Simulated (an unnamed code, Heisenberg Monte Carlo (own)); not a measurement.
# From J_ij to an ordering temperature, by hand: LiCuO2

The couplings of LiCuO2 come from one DFT run. What ordering temperature do they give in mean field, and can the program's values be reproduced by hand?

Method: PBEsol with U = 6 eV on Cu d; plane-wave spin-polarised DFT, collinear, default PAW files, exchange couplings from one run's states, in the unnamed code.

## 1. The starting structure

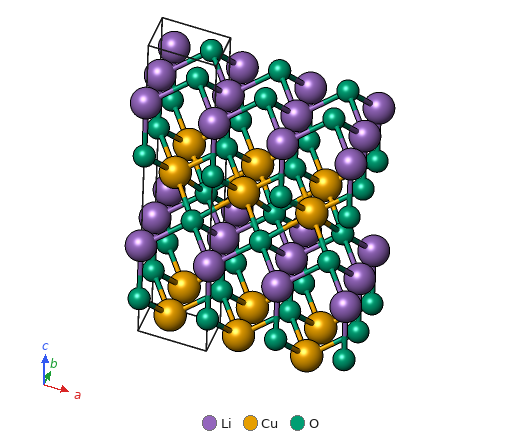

The starting structure, seen slightly off an axis (lithium purple, copper orange, oxygen teal). 3×2×1 cells are drawn. Some periodic images of atoms are drawn too.

## 2. The couplings

input.yaml

```yaml
crystal:
  lattice:
    - [2.9684615651, 0.0, 0.0]
    - [-1.4842307826, 2.5707631255, 0.0]
    - [0.0, 0.0, 10.1809]
  atoms:
    - { symbol: Li, position: [0.0, 0.0, 0.2982375] }
    - { symbol: Li, position: [0.0, 0.0, 0.7982375] }
    - { symbol: Cu, position: [0.33333333, 0.66666667, 0.0137285], spin: 0.8 }
    - { symbol: Cu, position: [0.33333333, 0.66666667, 0.5137285], spin: -0.8 }
    - { symbol: O, position: [0.66666667, 0.33333333, 0.3998815] }
    - { symbol: O, position: [0.66666667, 0.33333333, 0.8998815] }
    - { symbol: O, position: [0.0, 0.0, 0.1126525] }
    - { symbol: O, position: [0.0, 0.0, 0.6126525] }
magnetization:
  spin_polarized: true
kpoints:
  mp_grid: { grid: [10, 10, 3] }
  band_path:
    path:
      - [0.0, 0.0, 0.0]
      - [0.5, 0.0, 0.0]
      - [0.3333333333, 0.3333333333, 0.0]
      - [0.0, 0.0, 0.0]
      - [0.0, 0.0, 0.5]
      - [0.5, 0.0, 0.5]
      - [0.3333333333, 0.3333333333, 0.5]
    npoints: 11
hamiltonian:
  xc: pbesol
  hubbard:
    sites: [{ species: Cu, l: d, u_eff: 6.0, starting_ns: occupation_matrices }]
scf:
  occupations: { method: fermi_dirac, width: 0.1 }
  lower_state_search: "off"
output:
  write_bands: true
  eigenstates:
    nscf_kmesh: { grid: [14, 14, 4] }
    top_band: c51
    exchange_couplings: { magnetic: [{ species: Cu }] }
checkpoint:
  read: ground.run
```

On the command line:

```sh
$ dft run input.yaml --threads 2 --pin off --max-ram 5120MiB --backend cpu --events-out ev --progress --plain --runs-dir out
```

Numbers of over 12 decimals in the logs are rounded to 6 here.

Log:

```text
[...]
k-point 0 ↑: bands = [... 30 lower, 6.4770, 6.4770, 6.7880, 6.7880, 8.4818, 8.4818, 11.5150, 13.2688, ... 6 higher]
  k-point 1 ↑: bands = [... 30 lower, 6.4734, 6.4734, 6.7922, 6.7922, 8.4818, 8.4818, 11.8055, 12.5877, ... 6 higher]
  k-point 2 ↑: bands = [... 30 lower, 6.1995, 6.4108, 6.4723, 6.7369, 8.1398, 8.4335, 11.9627, 13.6554, ... 6 higher]
  k-point 35 ↓: bands = [... 30 lower, 4.6562, 5.0899, 5.9351, 6.1515, 7.6436, 7.8886, 15.3963, 15.4831, ... 6 higher]
Occupation matrices written to <dir>
[key lines of the parts left out:]
SCF converged after 21 iterations
Magnetization: 0.0000 μB (34.0000 up, 34.0000 down)
Free energy (F): -15821.751274 eV
Fermi energy:    7.090900 eV
```

Run time: 40 min. Hardware: 2 threads of Arm Neoverse V1, shared host; peak memory 3 GiB.

This run about the antiferromagnetic state, at constrained moments, gave the couplings below. The convention is E = −Σ J_ij e_i·e_j over ordered pairs of unit vectors, so every pair counts twice and J > 0 favours parallel moments. The Cu atoms that carry the moments see the same couplings, so one of them stands for all; s is +1 for neighbours whose moment is parallel in this state and −1 for opposed ones.

| distance (Å) | neighbours z | s | J (meV) |
| --- | --- | --- | --- |
| 2.97 | 6 | +1 | 11.7 |
| 5.09 | 2 | -1 | 0.0798 |
| 5.14 | 6 | +1 | 0.149 |
| 5.89 | 12 | -1 | -0.0356 |
| 5.94 | 6 | +1 | -2.1 |

Shells beyond 5.94 Å are left out: from this cut on the running sum stays, over the next shells, within 2.5 % of the sum out to 11.8 Å, so closeness to the program's value is partly built in; the exercise shows the formula.

## 3. The molecular field

Replace the neighbours of one spin by their thermal mean, ⟨e_j⟩ = s_j m ẑ. Since each pair enters the energy twice, the spin feels E = −h e_z with h = 2 J₀ m and J₀ = Σ z s J. A classical unit vector in this field has m = L(h/k_BT), and the Langevin function starts as L(x) ≈ x/3. A solution with m ≠ 0 first appears where 2 J₀/(3 k_BT) = 1.

| distance (Å) | z × s × J | term (meV) | running J₀ (meV) | 2 J₀/3k_B (K) |
| --- | --- | --- | --- | --- |
| 2.97 | 6 × (+1) × (11.7) | 70.2 | 70.2 | 543 |
| 5.09 | 2 × (-1) × (0.0798) | -0.160 | 70.0 | 542 |
| 5.14 | 6 × (+1) × (0.149) | 0.894 | 70.9 | 549 |
| 5.89 | 12 × (-1) × (-0.0356) | 0.427 | 71.4 | 552 |
| 5.94 | 6 × (+1) × (-2.1) | -12.6 | 58.8 | 455 |

With k_B = 0.08617 meV/K: T = 2 × 58.76 / (3 × 0.08617) = 455 K. The program, summing all shells, gives 459 K.

## 4. Energies of other orders

The energy of a collinear order is −Σ z s J a spin, with the signs s of that order. Summed by program over every pair out to 11.8 Å, against the free energies of self-consistent runs at a smearing of 0.1 eV (meV a magnetic atom, above «antiferro q=(0,0,1/2) +−»; q in fractions of the reciprocal vectors of the smallest cell):

| typed order | from the couplings | self-consistent | largest moment (μB) |
| --- | --- | --- | --- |
| ferro + | 4.40 | 4.42 | 0.83 |
| antiferro q=(0,1/2,0) +− | 93.9 | 101 | 0.82 |
| antiferro q=(0,1/2,1/2) +− | 95.8 | 103 | 0.82 |

## 5. What came out

| Item | Value |
| --- | --- |
| J₀ from the table | 58.8 meV |
| mean-field temperature by hand | 455 K |
| mean-field temperature of the program | 459 K |

What this shows: The table gives J₀ = 58.8 meV and a mean-field temperature of 455 K, 0.94 % from the program's value. Summed by distance, the neighbours at 2.97 Å support the order most, with 70.2 meV. The negative terms, 2 of 5, work against the order and lower J₀ by 12.8 meV together. The couplings miss the energies of the other orders by up to 7 %; leaving out the last 1 Å of pairs moves the sums by up to 0.0251 meV. Fluctuations lower the estimate: 167 K by Tyablikov, 225 K by Monte Carlo (own code), smoothed heat-capacity peak and 241 K by its susceptibility peak, against 459 K in mean field.

To bear in mind: This exercise is set only for crystals whose listed pairs give the program's mean-field value within 4 %, so that agreement is no test of the method. Temperatures are for classical spins of fixed length. The cell is a computed entry of a database, at its computed volume; whether it is the phase that this substance takes at low temperature was not checked, so the results belong to this structure alone. The program's own search for lower states was off in the run that this rests on.

[Logs and program files are shortened in this print: banners, set-up blocks, solver, clock and traceback lines can be left out without a mark of their own.]

[Logs are printed without paths, hosts, clocks, repeated set-up lines and the standing remarks that a program may print on its own settings, such as how far it seeks lower states.]

[Hosts, paths, dates, database ids (printed as entryN), source tags and the programs' standing remarks are cut or masked in the printed files.]

[Where a cell is said to come from a database of computed structures, the database is the Materials Project.]
